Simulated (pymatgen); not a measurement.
# Reading strain from powder lines: Ti₃O

Ti₃O, trigonal, space group P312 (No. 149); a = 5.135 Å and c = 14.235 Å (computed by DFT). Kinematic patterns for Cu Kα₁ radiation (1.5406 Å), computed for this cell and for copies with all axes scaled by −1.0 % and +1.0 %.

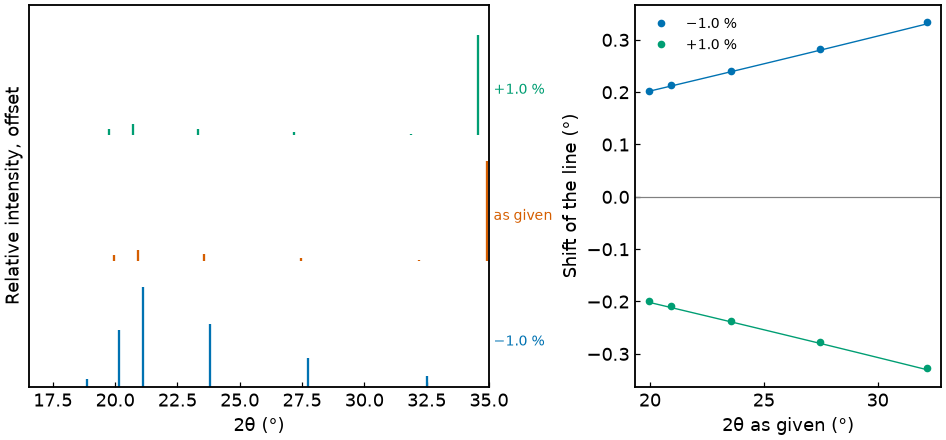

When every axis shrinks by 1.0 %, (100) at 19.95° moves by 0.20° and (104) at 32.19° by 0.33°. Differentiating Bragg's law gives Δ(2θ) = −2 tan θ · Δd/d (the curves on the right), so the same strain shifts lines at high angles most. That's why lattice constants are best taken from them. The structure is taken as given: this run doesn't tell whether it is the form that the compound takes at room conditions.

What the underlying runs cost (pymatgen, X-ray powder pattern, Ti3O): 3 runs, 1.4 s each, on 1 thread of Arm Neoverse V1, shared host.
